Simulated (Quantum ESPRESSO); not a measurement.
# Which axis? Three views of MnCoGe

MnCoGe (space group P6₃/mmc, No. 194); a = 3.996 Å and c = 4.978 Å. Cell and atoms were relaxed with PBEsol with D3(BJ) dispersion in Quantum ESPRESSO.

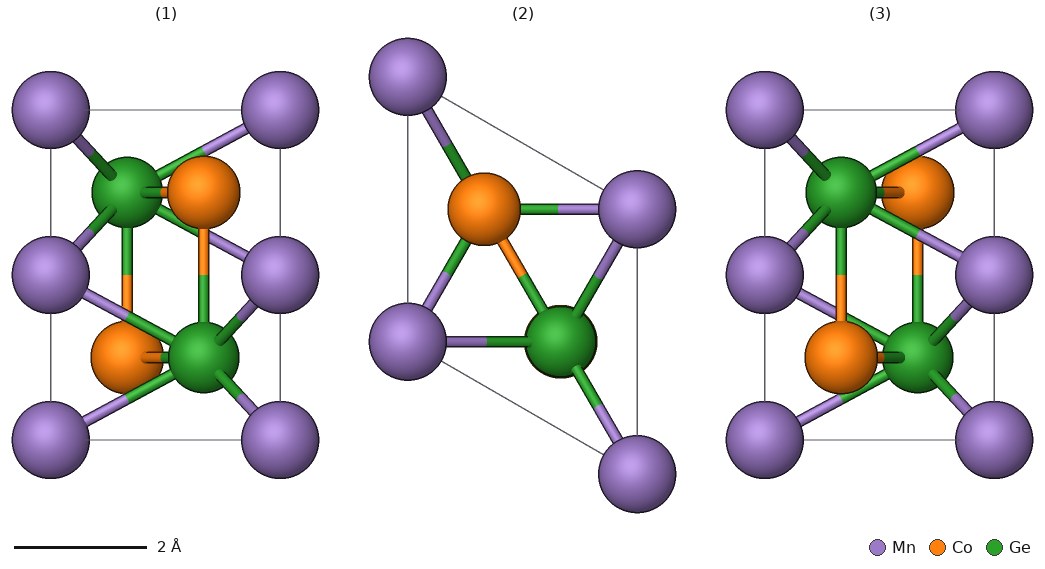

## Exercises

1. Which panel looks down c?

## Answers

1. Panel (2). Down c the outline of a hexagonal cell is a rhombus with angles of 60° and 120°, 4.00 Å on a side. The other two show rectangles of 3.46 by 4.98 Å, since a and b make an angle of 120° and so one of them is seen foreshortened.

Atoms that lie behind one another merge in such a view: the 16 balls drawn show at 10 places down a, 10 places down b and 6 places down c.

Measured cost: 8.3 min on 4 MPI ranks of Arm Neoverse V1, shared host (Quantum ESPRESSO's pw.x, cell relaxation, PBEsol+D3(BJ), spin-polarised, MnCoGe, 6 atoms, k-mesh 6×6×6, cutoff 612.3 eV).

[This study's Quantum ESPRESSO runs used version 7.5.]
